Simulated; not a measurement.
# square MgCl₂ monolayer stretched by 1 %: projected density of states

Square MgCl₂ monolayer stretched by 1 %; a = 3.973 Å in the plane. Calculated with the PBEsol functional (a plane-wave cutoff of 420 eV and 8 × 8 × 1 k-points). The curves are smoothed (Gaussian, σ = 0.12 eV). Zero is the top of the valence band. Much of the empty weight without a curve is what the projection leaves unassigned; the run counts them as Mg 3p, though other empty shells have a part in them.

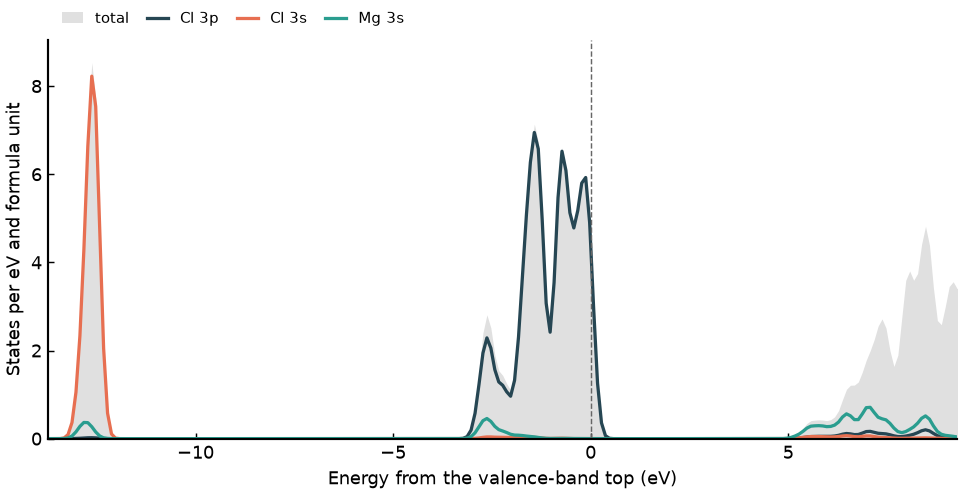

The uppermost 1 eV of the filled states is Cl 3p alone. The gap is 5.3 eV wide. Two groups of filled states stand apart in the plot, 9.3 eV from each other: 12 electrons per formula unit between −3.0 and 0.0 eV (Cl 3p leads) and 4 electrons per formula unit between −13.1 and −12.3 eV (Cl 3s leads). The highest peak of filled states in the plot, at about −12.6 eV, is almost purely Cl 3s (95 %).

PBEsol as a rule gives too small a gap.

Cost of the run (SCF, states at listed k-points and DOS, PBEsol, MgCl2, 3 atoms, k-mesh 8×8×1, cutoff 420 eV): 7.9 s of wall time on 4 threads of Arm Neoverse V2, shared host.
